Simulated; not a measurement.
## Single-point calculation of BF$_{3}$

- system: BF$_{3}$
- method: RKS wB97M-V/def2-TZVPPD

The input adds 4 ghost centres (basis functions without nuclei or electrons, not drawn) at the places of a partner molecule, so the energy is that in the basis of the pair. The geometry: rigid move from PBE0-D4/def2-TZVP.

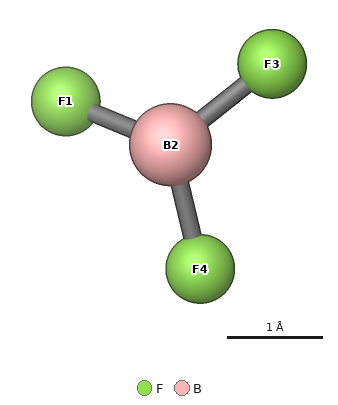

Fig. 1: The input geometry (ball-and-stick view, seen at a tilt; atoms are numbered from 1 in the order of the input). Bond lengths as drawn: B–F 1.37 Å.

Input file
```yaml
crystal:
  periodic: [false, false, false]
  atoms:
    - {symbol: F, position_ang: [1.390084, 0.126112, 1.966101]}
    - {symbol: B, position_ang: [0.057617, 0.009314, 1.677978]}
    - {symbol: F, position_ang: [-0.691152, 1.098400, 2.032063]}
    - {symbol: F, position_ang: [-0.491736, -1.191016, 2.037920]}
basis:
  gaussian:
    orbitals: "def2-TZVPPD.json"
    ghost_atoms:
      - {symbol: N, position_ang: [-0.028493, -0.004609, -0.831036]}
      - {symbol: H, position_ang: [0.362550, 0.857482, -1.197917]}
      - {symbol: H, position_ang: [0.505926, -0.787928, -1.193701]}
      - {symbol: H, position_ang: [-0.989878, -0.089189, -1.146158]}
hamiltonian: {xc: {name: wB97M-V}}
```

Command:
```bash
dft run in.yaml --threads 4 --pin off --events-out ev --progress --plain --max-ram 9574MiB
```

Output
```
Functional definition: wB97M-V
  name "wB97M-V"
  cite "Mardirossian & Head-Gordon, J. Chem. Phys. 144, 214110 (2016) doi:10.1063/1.4952647"
  cite "Becke, J. Chem. Phys. 107, 8554 (1997) doi:10.1063/1.475007"
  cite "Vydrov & Van Voorhis, J. Chem. Phys. 133, 244103 (2010) doi:10.1063/1.3521275"
  # Of w^i u^j: cxij and so on, Table III.
  parameter omega = 0.3/bohr
  parameter cx = 0.15
  parameter cx01 = 1.007
  parameter cx10 = 0.259
  parameter css00 = 0.443
  parameter css04 = -1.437
  parameter css10 = -4.535
  parameter css20 = -3.390
  parameter css43 = 4.278
  parameter cos00 = 1.000
  parameter cos10 = 1.358
  parameter cos20 = 2.924
  parameter cos21 = -8.812
  parameter cos60 = -1.390
  parameter cos61 = 9.142
  parameter b = 6.0
  parameter c = 0.01
  gx(w, u) = 1 - cx + cx01*u + cx10*w
  gss(w, u) = css00 + css04*u^4 + css10*w + css20*w^2 + css43*w^4*u^3
  gos(w, u) = cos00 + cos10*w + (cos20 + cos21*u)*w^2 + (cos60 + cos61*u)*w^6
  exchange = spin_sum(e_x_unif_sr(omega)*gx(b97_w, b97_u_x)) + cx*exact_x_sr(omega) + exact_x_lr(omega)
  correlation = spin_sum(e_c_pw_mod_same_spin*gss(b97_w, b97_u_same))
      + integral(e_c_pw_mod_opposite_spin*gos(b97_w_opposite, b97_u_opposite)) + vv10(b, c)
1089 factors; their error is unknown
331 factors; integrals over basis functions are off by at most 2.7e-5 eV
mean field evaluation 1: about -8829.4912 eV, gradient 4.7e1 eV
mean field evaluation 2: about -8829.2818 eV, gradient 5.4e1 eV
mean field evaluation 4: about -8832.8148 eV, gradient 3.8e-1 eV
mean field evaluation 8: about -8832.8305 eV, gradient 5.5e-3 eV
mean field -8832.83045739 eV, -324.6005322017 hartree, gradient 1.8e-5 eV, S^2 0.000000; 0 other end points of the search recorded, 0 dependent functions left out
reference -8832.83052292 eV, -324.6005346097 hartree; 16, 16 occupied and 229, 229 virtual orbitals, 1089 factors
Total energy: -8832.83052292 eV, -324.6005346097 hartree
```

Results in brief

- outcome: converged
- total energy: −8832.8305 eV
- SCF solution under orbital rotations: stable
- hardware: 4 threads of Arm Neoverse V2, 23 GiB of memory available, shared host
- wall time: 3.8 s (CPU time 14 s)
- peak memory: 0.57 GiB
